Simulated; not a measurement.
# Infrared lines of LiCl

LiCl, hexagonal, space group P6₃mc (No. 186), a = 3.800 Å and c = 6.038 Å. The modes were computed with LDA by linear response. Each line is drawn with a width of 8 cm⁻¹, chosen for the plot; the lines are those of transverse modes, and the longitudinal ones of polar modes lie higher.

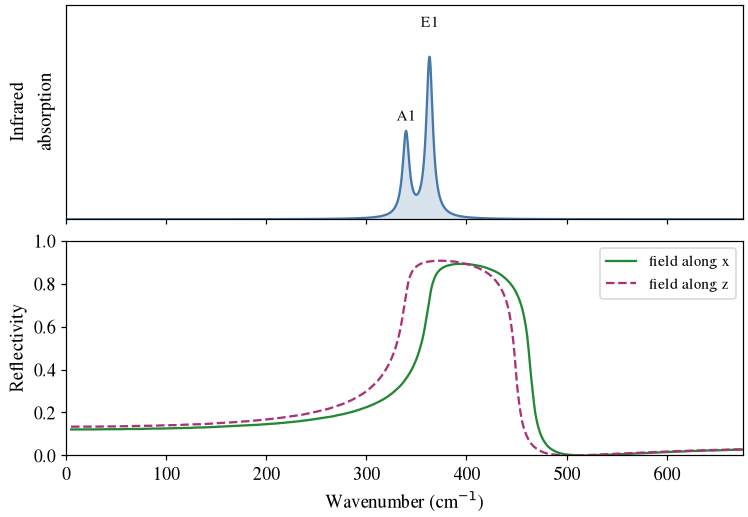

Of the 12 modes at the zone centre three are acoustic. The other 9 lie at six frequencies. In the infrared spectrum the E1 mode at 363.1 cm⁻¹ is the strongest. With the field along x more than 80 % of the light is reflected from about 365 to 445 cm⁻¹: the reststrahlen band. The reflectivity treats each mode as an oscillator whose damping is assumed to be 2 % of its frequency.

| frequency (cm⁻¹) | modes | infrared (strongest = 100) |
| --- | --- | --- |
| 70.5 | 2 | 0 |
| 191.2 | 1 | 0 |
| 339.6 | 1 | 52 |
| 359.6 | 2 | 0 |
| 363.1 | 2 | 100 |
| 391.7 | 1 | 0 |

LiCl normally takes another structure (Fm3̄m).

Cost of the run (DFPT phonons, LDA, LiCl, 4 atoms, k-mesh 6×6×4, cutoff 420 eV): 26 s of wall time on 4 threads of Arm Neoverse N1, shared host.
